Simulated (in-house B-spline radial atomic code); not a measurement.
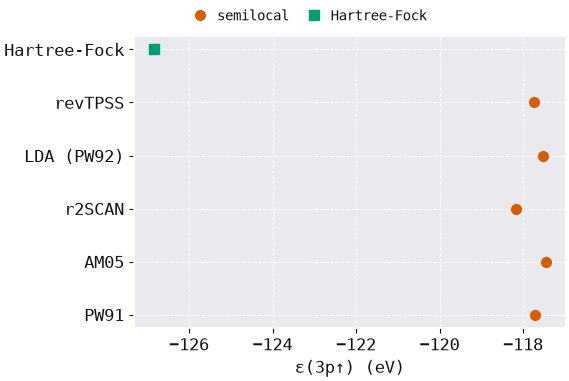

Ca⁶⁺ (Z = 20, 14 electrons); electrons: [Ne] 3s2 3p2 (high spin). All runs are scalar-relativistic, spin-polarised and spherical, computed with an in-house B-spline radial code (spin-free X2C). Hartree-Fock is the average over the configuration. The plot shows the eigenvalue (eV) of the 3p up orbital by 6 methods.

Q: Rank the methods.

A: The deepest is Hartree-Fock (−126.9) and the shallowest AM05 (−117.4), a spread of 9.40 eV. In order (eV): Hartree-Fock (−126.9), r2SCAN (−118.2), revTPSS (−117.7), PW91 (−117.7), LDA (PW92) (−117.5), AM05 (−117.4). On the whole, exact exchange removes self-interaction and deepens occupied levels. The semi-empirical ionisation energy (NIST) is 127.2 eV, and minus the eigenvalue comes closest to it for Hartree-Fock.

Cost: 6 timed runs behind this took 0.1 to 0.17 s of wall time each (median 0.14 s), on one thread (processor not recorded).
